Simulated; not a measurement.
# Magnetic state of EuCuSeO from several starts, part 2 of 2

A self-consistent run ends on one state, which hangs on the start. Several orders of EuCuSeO are therefore started and their energies compared.

Plane-wave spin-polarised DFT; first run at LDA with U = 4.8 eV on Cu d and U = 4.8 eV on Eu f; each input names its own settings.

So far. Step 2 (Run 1 (ferro ++++)): The run ends ferromagnetic, with moments up to 6.11 μB; some typed moments fell under 0.15 μB.

### Step 3. Order 2, typed as antiferro q=(0,1/2,1/2) +−+−+−−+

Level of this step: LDA with U = 4.8 eV on Eu f and U = 4.8 eV on Cu d; plane-wave spin-polarised DFT, collinear, default PAW files, self-consistent single point.

Wavevectors q are in fractions of the reciprocal vectors of the first cell as typed.

Now an order with opposed moments, at the same cutoff and smearing.

To compare like with like, the orbital state of the lowest run so far is carried over.

The cell is doubled to 16 atoms to hold this order.

Contents of input.yaml:

```yaml
crystal:
  lattice:
    - [4.022163, 0.0, 0.0]
    - [0.0, 8.044326, 0.0]
    - [0.0, 4.022163, 8.99274]
  atoms:
    - { symbol: Eu, position: [0.5, 0.687506, 0.624988], spin: 7.0 }
    - { symbol: Eu, position: [0.5, 0.187506, 0.624988], spin: -7.0 }
    - { symbol: Eu, position: [0.0, 0.062494, 0.375012], spin: 7.0 }
    - { symbol: Eu, position: [0.0, 0.562494, 0.375012], spin: -7.0 }
    - { symbol: Cu, position: [0.0, 0.0, 0.0], spin: 1.0 }
    - { symbol: Cu, position: [0.0, 0.5, 0.0], spin: -1.0 }
    - { symbol: Cu, position: [0.5, 0.25, 0.0], spin: -1.0 }
    - { symbol: Cu, position: [0.5, 0.75, 0.0], spin: 1.0 }
    - { symbol: Se, position: [0.5, 0.9179905, 0.164019] }
    - { symbol: Se, position: [0.5, 0.4179905, 0.164019] }
    - { symbol: Se, position: [0.0, 0.8320095, 0.835981] }
    - { symbol: Se, position: [0.0, 0.3320095, 0.835981] }
    - { symbol: O, position: [0.0, 0.75, 0.5] }
    - { symbol: O, position: [0.0, 0.25, 0.5] }
    - { symbol: O, position: [0.5, 0.0, 0.5] }
    - { symbol: O, position: [0.5, 0.5, 0.5] }
magnetization:
  spin_polarized: true
kpoints:
  mp_grid: { grid: [7, 4, 3] }
hamiltonian:
  xc: lda
  hubbard:
    occupation_matrices:
      a0_more:
        matrix:
          - [0.9956, 0.0, 0.0, 0.0, 0.0, 0.0, 0.0]
          - [0.0, 0.9969, 0.0, 0.0, 0.0, -0.0001, 0.0]
          - [0.0, 0.0, 0.9969, 0.0, 0.0, 0.0, 0.0001]
          - [0.0, 0.0, 0.0, 0.3526, 0.0, 0.0, 0.0]
          - [0.0, 0.0, 0.0, 0.0, 0.9965, 0.0, 0.0]
          - [0.0, -0.0001, 0.0, 0.0, 0.0, 0.9961, 0.0]
          - [0.0, 0.0, 0.0001, 0.0, 0.0, 0.0, 0.9961]
      a0_less:
        matrix:
          - [0.0052, 0.0, 0.0, 0.0, 0.0, 0.0, 0.0]
          - [0.0, 0.0049, 0.0, 0.0, 0.0, -0.0013, 0.0]
          - [0.0, 0.0, 0.0049, 0.0, 0.0, 0.0, 0.0013]
          - [0.0, 0.0, 0.0, 0.0134, 0.0, 0.0, 0.0]
          - [0.0, 0.0, 0.0, 0.0, 0.006, 0.0, 0.0]
          - [0.0, -0.0013, 0.0, 0.0, 0.0, 0.0079, 0.0]
          - [0.0, 0.0, 0.0013, 0.0, 0.0, 0.0, 0.0079]
      a1_more:
        matrix:
          - [0.9956, 0.0, 0.0, 0.0, 0.0, 0.0, 0.0]
          - [0.0, 0.9969, 0.0, 0.0, 0.0, -0.0001, 0.0]
          - [0.0, 0.0, 0.9969, 0.0, 0.0, 0.0, 0.0001]
          - [0.0, 0.0, 0.0, 0.3526, 0.0, 0.0, 0.0]
          - [0.0, 0.0, 0.0, 0.0, 0.9965, 0.0, 0.0]
          - [0.0, -0.0001, 0.0, 0.0, 0.0, 0.9961, 0.0]
          - [0.0, 0.0, 0.0001, 0.0, 0.0, 0.0, 0.9961]
      a1_less:
        matrix:
          - [0.0052, 0.0, 0.0, 0.0, 0.0, 0.0, 0.0]
          - [0.0, 0.0049, 0.0, 0.0, 0.0, -0.0013, 0.0]
          - [0.0, 0.0, 0.0049, 0.0, 0.0, 0.0, 0.0013]
          - [0.0, 0.0, 0.0, 0.0134, 0.0, 0.0, 0.0]
          - [0.0, 0.0, 0.0, 0.0, 0.006, 0.0, 0.0]
          - [0.0, -0.0013, 0.0, 0.0, 0.0, 0.0079, 0.0]
          - [0.0, 0.0, 0.0013, 0.0, 0.0, 0.0, 0.0079]
      a2_more:
        matrix:
          - [0.9943, 0.0, 0.0, 0.0, 0.0]
          - [0.0, 0.9813, 0.0, 0.0, 0.0]
          - [0.0, 0.0, 0.9813, 0.0, 0.0]
          - [0.0, 0.0, 0.0, 0.9895, 0.0]
          - [0.0, 0.0, 0.0, 0.0, 0.9929]
      a2_less:
        matrix:
          - [0.9937, 0.0, 0.0, 0.0, 0.0]
          - [0.0, 0.974, 0.0, 0.0, 0.0]
          - [0.0, 0.0, 0.974, 0.0, 0.0]
          - [0.0, 0.0, 0.0, 0.9859, 0.0]
          - [0.0, 0.0, 0.0, 0.0, 0.9914]
      a3_more:
        matrix:
          - [0.9943, 0.0, 0.0, 0.0, 0.0]
          - [0.0, 0.9813, 0.0, 0.0, 0.0]
          - [0.0, 0.0, 0.9813, 0.0, 0.0]
          - [0.0, 0.0, 0.0, 0.9895, 0.0]
          - [0.0, 0.0, 0.0, 0.0, 0.9929]
      a3_less:
        matrix:
          - [0.9937, 0.0, 0.0, 0.0, 0.0]
          - [0.0, 0.974, 0.0, 0.0, 0.0]
          - [0.0, 0.0, 0.974, 0.0, 0.0]
          - [0.0, 0.0, 0.0, 0.9859, 0.0]
          - [0.0, 0.0, 0.0, 0.0, 0.9914]
    sites:
      - { site: 0, l: f, u_eff: 4.8, starting_ns: [{ spin: up, occupation_matrix: a0_more }, { spin: down, occupation_matrix: a0_less }] }
      - { site: 1, l: f, u_eff: 4.8, starting_ns: [{ spin: up, occupation_matrix: a0_less }, { spin: down, occupation_matrix: a0_more }] }
      - { site: 2, l: f, u_eff: 4.8, starting_ns: [{ spin: up, occupation_matrix: a1_more }, { spin: down, occupation_matrix: a1_less }] }
      - { site: 3, l: f, u_eff: 4.8, starting_ns: [{ spin: up, occupation_matrix: a1_less }, { spin: down, occupation_matrix: a1_more }] }
      - { site: 4, l: d, u_eff: 4.8, starting_ns: [{ spin: up, occupation_matrix: a2_more }, { spin: down, occupation_matrix: a2_less }] }
      - { site: 5, l: d, u_eff: 4.8, starting_ns: [{ spin: up, occupation_matrix: a2_less }, { spin: down, occupation_matrix: a2_more }] }
      - { site: 6, l: d, u_eff: 4.8, starting_ns: [{ spin: up, occupation_matrix: a3_less }, { spin: down, occupation_matrix: a3_more }] }
      - { site: 7, l: d, u_eff: 4.8, starting_ns: [{ spin: up, occupation_matrix: a3_more }, { spin: down, occupation_matrix: a3_less }] }
scf:
  occupations: { method: fermi_dirac, width: 0.02 }
  lower_state_search: "off"
checkpoint:
  write: ground.run
  compress: false
  write_wavefunctions: false
  write_every: 100000
```

Run with:

```bash
$ dft run input.yaml --threads 4 --pin off --max-ram 8192MiB --backend cpu --events-out ev --progress --plain --runs-dir out
```

Numbers of over 12 decimals in the logs are rounded to 6 here.

Log:

```text
[...]
Crystal: 16 atoms, lattice volume = 290.965 Å³
Basis set: ecut = 420 eV, 5675 PW (Γ)
Bands: 159, of which v1, the nominal top of the filled ones, is band 116 counted from 1 (115 counted from 0)
Symmetry: 4 space group operations
[...]
k-points: 28 of 84
[...]
Starting moments: Σ|m| = 32 μB on 8 of 16 sites
Starting magnetic order: antiferromagnet; a translation exchanges its spin sublattices: spin-degenerate at every k-point
[...]
SCF iter   1: F=—  HF=-84299.715256 eV  |F-HF|=—  |Δ(HF+E_count)|=         —  Δρ=1.78e-1 (↑1.78e-1 ↓1.78e-1)  dr2=8.89e2  dr2_m=4.52e1  M=0.000 μB ∫|m|=22.505 μB  β_m=0.30  ethr=3.10e-3  ⟨swp⟩=6.2  Hψ=17967  notcnv=0  defer=287
[...]
SCF iter  32: F=-84251.660379 eV  HF=-84251.660379 eV  |F-HF|=3.48e-8  |Δ(HF+E_count)|=   1.35e-8  Δρ=2.12e-6 (↑2.12e-6 ↓2.12e-6)  dr2=5.71e-8  dr2_m=2.41e-9  M=0.000 μB ∫|m|=25.724 μB  ethr=4.31e-11  ⟨swp⟩=2.2  Hψ=11596  notcnv=0
SCF 1 converged in 32 iterations: F = -84251.660379 eV  dr2 = 5.71e-8
[...]
SCF converged after 32 iterations
Magnetization: 0.0000 μB (116.0000 up, 116.0000 down)
Absolute magnetization: 25.7281 μB (∫|ρ↑−ρ↓|, with the PAW one-centre terms)
[...]
Per-site moments (μB) at R_I (Å): [(6.108445, 0.950344), (-6.108445, 0.950344), (6.108445, 0.950344), (-6.108445, 0.950344), (0.000217169, 1.028773), (-0.000217169, 1.028773), (-0.000217169, 1.028773), (0.000217169, 1.028773), (4.583067631275655e-5, 1.028773), (-4.583067631252985e-5, 1.028773), (4.583067631273062e-5, 1.028773), (-4.5830676312853885e-5, 1.028773), (-0.042144, 0.950344), (0.042144, 0.950344), (-0.042144, 0.950344), (0.042144, 0.950344)]
Free energy (F): -84251.660379 eV
[...]
Internal energy: -84251.638248 eV  (E = F + TS)
E sigma→0 (E₀):  -84251.649314 eV
Entropy (-TS):   -0.022131 eV (-1.383 meV/atom)
Fermi energy:    10.568977 eV
[...]
--- Specified on-site occupations, and those of the state reported ---
  electrons in the specified blocks: 64.9568 specified, 64.9259 found
  site 3 (l=f) ↓: largest change of an orbital's occupation 0.0228; electrons 6.3307 specified, 6.3220 found; spectral distance 0.0098
[...]
site 0 (l=f) ↑: largest change of an orbital's occupation 0.0228; electrons 6.3307 specified, 6.3220 found; spectral distance 0.0098
[...]
site 7 (l=d) ↓: largest change of an orbital's occupation 0.0040; electrons 4.9190 specified, 4.9293 found; spectral distance 0.0055
[...]
site 5 (l=d) ↑: largest change of an orbital's occupation 0.0040; electrons 4.9190 specified, 4.9293 found; spectral distance 0.0055
[...]
and 8 further, of a largest change up to 0.0039
Occupation matrices written to <dir>
```

Elapsed: 59 s, on 4 threads of Arm Neoverse V2, shared host; peak memory 2.6 GiB; 3.9 min of CPU time.

Site moment by atom:

| atom | site moment (μB) |
| --- | --- |
| Eu1 | 6.11 |
| Eu2 | -6.11 |
| Eu3 | 6.11 |
| Eu4 | -6.11 |
| Cu5 | 0.00 |
| Cu6 | 0.00 |
| Cu7 | 0.00 |
| Cu8 | 0.00 |
| Se9 | 0.00 |
| Se10 | 0.00 |
| Se11 | 0.00 |
| Se12 | 0.00 |
| O13 | -0.04 |
| O14 | 0.04 |
| O15 | -0.04 |
| O16 | 0.04 |

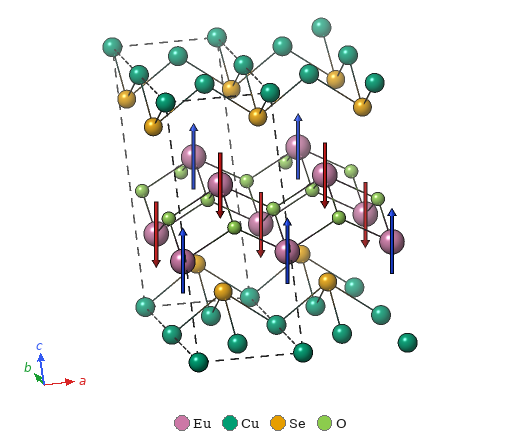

Site moment as arrows, the longest 6.11 μB. Up and down stand for the sign. Arrows give size and sign along the axis of quantisation, drawn up and down the page. The two directions have two colours. Bonds to atoms that aren't drawn are left out. 2×1×1 cells are drawn. Some periodic images of atoms are drawn too.

The run ends antiferromagnetic, with moments up to 6.11 μB; some typed moments fell under 0.15 μB, 1.70 meV an atom above the first run in free energy.

### Step 4. Start 3: antiferro q=(0,0,1/2) +−+−+−+−

A self-consistent run from these starting moments shows which magnetic state they lead to.

The shells start from the occupation matrices of the lowest run so far, in the hope that the orders share one orbital state.

This order needs a doubled cell of 16 atoms.

This run holds the same structure in another cell (b 8.044 → 4.022 Å, c 9.851 → 17.985 Å, α 65.9 → 90.0°).

Changes to input.yaml since step 3:

```diff
@@ -3,21 +3,21 @@
     - [4.022163, 0.0, 0.0]
-    - [0.0, 8.044326, 0.0]
-    - [0.0, 4.022163, 8.99274]
+    - [0.0, 4.022163, 0.0]
+    - [0.0, 0.0, 17.98548]
   atoms:
-    - { symbol: Eu, position: [0.5, 0.687506, 0.624988], spin: 7.0 }
-    - { symbol: Eu, position: [0.5, 0.187506, 0.624988], spin: -7.0 }
-    - { symbol: Eu, position: [0.0, 0.062494, 0.375012], spin: 7.0 }
-    - { symbol: Eu, position: [0.0, 0.562494, 0.375012], spin: -7.0 }
+    - { symbol: Eu, position: [0.5, 0.0, 0.312494], spin: 7.0 }
+    - { symbol: Eu, position: [0.5, 0.0, 0.812494], spin: -7.0 }
+    - { symbol: Eu, position: [0.0, 0.5, 0.187506], spin: 7.0 }
+    - { symbol: Eu, position: [0.0, 0.5, 0.687506], spin: -7.0 }
     - { symbol: Cu, position: [0.0, 0.0, 0.0], spin: 1.0 }
-    - { symbol: Cu, position: [0.0, 0.5, 0.0], spin: -1.0 }
-    - { symbol: Cu, position: [0.5, 0.25, 0.0], spin: -1.0 }
-    - { symbol: Cu, position: [0.5, 0.75, 0.0], spin: 1.0 }
-    - { symbol: Se, position: [0.5, 0.9179905, 0.164019] }
-    - { symbol: Se, position: [0.5, 0.4179905, 0.164019] }
-    - { symbol: Se, position: [0.0, 0.8320095, 0.835981] }
-    - { symbol: Se, position: [0.0, 0.3320095, 0.835981] }
-    - { symbol: O, position: [0.0, 0.75, 0.5] }
-    - { symbol: O, position: [0.0, 0.25, 0.5] }
-    - { symbol: O, position: [0.5, 0.0, 0.5] }
-    - { symbol: O, position: [0.5, 0.5, 0.5] }
+    - { symbol: Cu, position: [0.0, 0.0, 0.5], spin: -1.0 }
+    - { symbol: Cu, position: [0.5, 0.5, 0.0], spin: 1.0 }
+    - { symbol: Cu, position: [0.5, 0.5, 0.5], spin: -1.0 }
+    - { symbol: Se, position: [0.5, 0.0, 0.0820095] }
+    - { symbol: Se, position: [0.5, 0.0, 0.5820095] }
+    - { symbol: Se, position: [0.0, 0.5, 0.4179905] }
+    - { symbol: Se, position: [0.0, 0.5, 0.9179905] }
+    - { symbol: O, position: [0.0, 0.0, 0.25] }
+    - { symbol: O, position: [0.0, 0.0, 0.75] }
+    - { symbol: O, position: [0.5, 0.5, 0.25] }
+    - { symbol: O, position: [0.5, 0.5, 0.75] }
 magnetization:
@@ -25,3 +25,3 @@
 kpoints:
-  mp_grid: { grid: [7, 4, 3] }
+  mp_grid: { grid: [8, 8, 2] }
 hamiltonian:
@@ -101,4 +101,4 @@
       - { site: 5, l: d, u_eff: 4.8, starting_ns: [{ spin: up, occupation_matrix: a2_less }, { spin: down, occupation_matrix: a2_more }] }
-      - { site: 6, l: d, u_eff: 4.8, starting_ns: [{ spin: up, occupation_matrix: a3_less }, { spin: down, occupation_matrix: a3_more }] }
-      - { site: 7, l: d, u_eff: 4.8, starting_ns: [{ spin: up, occupation_matrix: a3_more }, { spin: down, occupation_matrix: a3_less }] }
+      - { site: 6, l: d, u_eff: 4.8, starting_ns: [{ spin: up, occupation_matrix: a3_more }, { spin: down, occupation_matrix: a3_less }] }
+      - { site: 7, l: d, u_eff: 4.8, starting_ns: [{ spin: up, occupation_matrix: a3_less }, { spin: down, occupation_matrix: a3_more }] }
 scf:
```

Log:

```text
[...]
Crystal: 16 atoms, lattice volume = 290.965 Å³
Basis set: ecut = 420 eV, 5701 PW (Γ)
Bands: 159, of which v1, the nominal top of the filled ones, is band 116 counted from 1 (115 counted from 0)
Symmetry: 8 space group operations
[...]
k-points: 30 of 128
[...]
Starting moments: Σ|m| = 32 μB on 8 of 16 sites
[...]
Free energy (F): -84251.679357 eV
[...]
Internal energy: -84251.652256 eV  (E = F + TS)
E sigma→0 (E₀):  -84251.665806 eV
Entropy (-TS):   -0.027102 eV (-1.694 meV/atom)
Fermi energy:    10.573082 eV
[...]
--- Specified on-site occupations, and those of the state reported ---
  electrons in the specified blocks: 64.9568 specified, 64.9509 found
[...]
and 8 further, of a largest change up to 0.0017
Occupation matrices written to <dir>
[key lines of the parts left out:]
SCF converged after 35 iterations
Magnetization: 0.0001 μB (116.0000 up, 116.0000 down)
```

The job ended after 3.7 min (4 threads; peak memory 2.9 GiB).

Site moment by atom:

| atom | site moment (μB) |
| --- | --- |
| Eu1 | 6.11 |
| Eu2 | -6.11 |
| Eu3 | 6.11 |
| Eu4 | -6.11 |
| Cu5 | 0.00 |
| Cu6 | 0.00 |
| Cu7 | 0.00 |
| Cu8 | 0.00 |
| Se9 | -0.01 |
| Se10 | 0.01 |
| Se11 | -0.01 |
| Se12 | 0.01 |
| O13 | -0.09 |
| O14 | 0.09 |
| O15 | -0.09 |
| O16 | 0.09 |

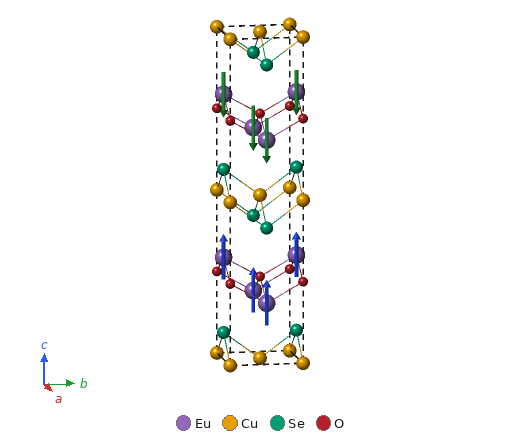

Site moment as arrows, the longest 6.11 μB. Up and down stand for the sign. Arrows give size and sign along the axis of quantisation, drawn up and down the page. The two directions have two colours. Some periodic images of atoms are drawn too.

The run ends antiferromagnetic, with moments up to 6.11 μB; some typed moments fell under 0.15 μB, 0.509 meV an atom above the first run in free energy.

### Step 5. Start 4: antiferro q=(0,1/2,0) +−+−+−−+

To compare like with like, the orbital state of the lowest run so far is carried over.

The cell is doubled to 16 atoms to hold this order.

This run holds the same structure in another cell (b 4.022 → 8.044 Å, c 17.985 → 8.993 Å).

Changes to input.yaml since step 4:

```diff
@@ -3,21 +3,21 @@
     - [4.022163, 0.0, 0.0]
-    - [0.0, 4.022163, 0.0]
-    - [0.0, 0.0, 17.98548]
+    - [0.0, 8.044326, 0.0]
+    - [0.0, 0.0, 8.99274]
   atoms:
-    - { symbol: Eu, position: [0.5, 0.0, 0.312494], spin: 7.0 }
-    - { symbol: Eu, position: [0.5, 0.0, 0.812494], spin: -7.0 }
-    - { symbol: Eu, position: [0.0, 0.5, 0.187506], spin: 7.0 }
-    - { symbol: Eu, position: [0.0, 0.5, 0.687506], spin: -7.0 }
+    - { symbol: Eu, position: [0.5, 0.0, 0.624988], spin: 7.0 }
+    - { symbol: Eu, position: [0.5, 0.5, 0.624988], spin: -7.0 }
+    - { symbol: Eu, position: [0.0, 0.25, 0.375012], spin: 7.0 }
+    - { symbol: Eu, position: [0.0, 0.75, 0.375012], spin: -7.0 }
     - { symbol: Cu, position: [0.0, 0.0, 0.0], spin: 1.0 }
-    - { symbol: Cu, position: [0.0, 0.0, 0.5], spin: -1.0 }
-    - { symbol: Cu, position: [0.5, 0.5, 0.0], spin: 1.0 }
-    - { symbol: Cu, position: [0.5, 0.5, 0.5], spin: -1.0 }
-    - { symbol: Se, position: [0.5, 0.0, 0.0820095] }
-    - { symbol: Se, position: [0.5, 0.0, 0.5820095] }
-    - { symbol: Se, position: [0.0, 0.5, 0.4179905] }
-    - { symbol: Se, position: [0.0, 0.5, 0.9179905] }
-    - { symbol: O, position: [0.0, 0.0, 0.25] }
-    - { symbol: O, position: [0.0, 0.0, 0.75] }
-    - { symbol: O, position: [0.5, 0.5, 0.25] }
-    - { symbol: O, position: [0.5, 0.5, 0.75] }
+    - { symbol: Cu, position: [0.0, 0.5, 0.0], spin: -1.0 }
+    - { symbol: Cu, position: [0.5, 0.25, 0.0], spin: -1.0 }
+    - { symbol: Cu, position: [0.5, 0.75, 0.0], spin: 1.0 }
+    - { symbol: Se, position: [0.5, 0.0, 0.164019] }
+    - { symbol: Se, position: [0.5, 0.5, 0.164019] }
+    - { symbol: Se, position: [0.0, 0.25, 0.835981] }
+    - { symbol: Se, position: [0.0, 0.75, 0.835981] }
+    - { symbol: O, position: [0.0, 0.0, 0.5] }
+    - { symbol: O, position: [0.0, 0.5, 0.5] }
+    - { symbol: O, position: [0.5, 0.25, 0.5] }
+    - { symbol: O, position: [0.5, 0.75, 0.5] }
 magnetization:
@@ -25,3 +25,3 @@
 kpoints:
-  mp_grid: { grid: [8, 8, 2] }
+  mp_grid: { grid: [8, 4, 4] }
 hamiltonian:
@@ -101,4 +101,4 @@
       - { site: 5, l: d, u_eff: 4.8, starting_ns: [{ spin: up, occupation_matrix: a2_less }, { spin: down, occupation_matrix: a2_more }] }
-      - { site: 6, l: d, u_eff: 4.8, starting_ns: [{ spin: up, occupation_matrix: a3_more }, { spin: down, occupation_matrix: a3_less }] }
-      - { site: 7, l: d, u_eff: 4.8, starting_ns: [{ spin: up, occupation_matrix: a3_less }, { spin: down, occupation_matrix: a3_more }] }
+      - { site: 6, l: d, u_eff: 4.8, starting_ns: [{ spin: up, occupation_matrix: a3_less }, { spin: down, occupation_matrix: a3_more }] }
+      - { site: 7, l: d, u_eff: 4.8, starting_ns: [{ spin: up, occupation_matrix: a3_more }, { spin: down, occupation_matrix: a3_less }] }
 scf:
```

Log:

```text
[...]
Crystal: 16 atoms, lattice volume = 290.965 Å³
Basis set: ecut = 420 eV, 5677 PW (Γ)
Bands: 159, of which v1, the nominal top of the filled ones, is band 116 counted from 1 (115 counted from 0)
Symmetry: 2 space group operations
[...]
k-points: 50 of 128 (time reversal used)
[...]
Starting moments: Σ|m| = 32 μB on 8 of 16 sites
[...]
Free energy (F): -84251.654893 eV
[...]
Internal energy: -84251.631187 eV  (E = F + TS)
E sigma→0 (E₀):  -84251.643040 eV
Entropy (-TS):   -0.023706 eV (-1.482 meV/atom)
Fermi energy:    10.573694 eV
[...]
--- Specified on-site occupations, and those of the state reported ---
  electrons in the specified blocks: 64.9568 specified, 64.9291 found
[...]
and 8 further, of a largest change up to 0.0039
Occupation matrices written to <dir>
[key lines of the parts left out:]
SCF converged after 43 iterations
Magnetization: 0.0000 μB (116.0000 up, 116.0000 down)
```

Wall time 3.8 min (4 threads); peak memory 3.6 GiB; 15 min of CPU time.

The run ends antiferromagnetic, with moments up to 6.11 μB; some typed moments fell under 0.15 μB, 2.04 meV an atom above the first run in free energy.

### Step 6. Energies of the orders

Lowest of the starts tried; no proof of the ground state; magnetic atoms are those with over 0.25 μB in the lowest state with moments; «order kept» is no where a typed moment turned over or fell under 0.15 μB. Ranking, by row:

| typed order | final state | order kept | energy over the lowest (meV an atom) | energy (meV a magnetic atom) | largest moment (μB) | net moment (μB a cell) | atoms |
| --- | --- | --- | --- | --- | --- | --- | --- |
| ferro ++++ | ferromagnetic | no | 0 | 0 | 6.113 | 12.36 | 8 |
| antiferro q=(0,0,1/2) +-+-+-+- | antiferromagnetic | no | 0.509 | 2.038 | 6.113 | 0 | 16 |
| antiferro q=(0,1/2,1/2) +-+-+--+ | antiferromagnetic | no | 1.696 | 6.782 | 6.108 | 0 | 16 |
| antiferro q=(0,1/2,0) +-+-+--+ | antiferromagnetic | no | 2.038 | 8.154 | 6.109 | 0 | 16 |

### Step 7. Summary of results

```yaml
lowest_state_found: ferromagnetic (typed ferro ++++)
largest_site_moment_in_that_state: 6.11 μB
net_moment_a_cell_in_that_state: 12.4 μB
next_state: antiferromagnetic, 2.04 meV a magnetic atom higher
```

In words: Of the runs that finished, the ferromagnetic state from the start «ferro ++++» lies lowest, with moments up to 6.11 μB, 2.0 meV a magnetic atom below the next, an antiferromagnetic state. These are free energies at a smearing of 0.02 eV; extrapolated to zero width the step to the next state is 2.81 meV a magnetic atom.

**Limits.** The k meshes of the cells are not all equivalent, which blurs small differences. Only free energies at a smearing of 0.02 eV are compared; with states at the Fermi level the differences shift at zero width. Only 4 distinct collinear end states were compared; further patterns, canted and longer-period orders are not in the ranking. The cell is a computed entry of a database, at its computed volume; whether it is the phase that this substance takes at low temperature was not checked, so the results belong to this structure alone. This state has no gap, for one spin at least. Whether the real crystal is a metal was not checked: correlation or a distortion that this level or cell lacks can open a gap in such compounds, and a U can create order in a metal. Open f shells have many stationary orbital fillings and no spin–orbit coupling acts here, so the state need not be the lowest and spin-only moments miss the orbital part.

[Logs and program files are shortened in this print: banners, set-up blocks, solver, clock and traceback lines can be left out without a mark of their own.]

[Logs are printed without paths, hosts, clocks, repeated set-up lines and the standing remarks that a program may print on its own settings, such as how far it seeks lower states.]

[Hosts, paths, dates, database ids (printed as entryN), source tags and the programs' standing remarks are cut or masked in the printed files.]

[Where a cell is said to come from a database of computed structures, the database is the Materials Project.]
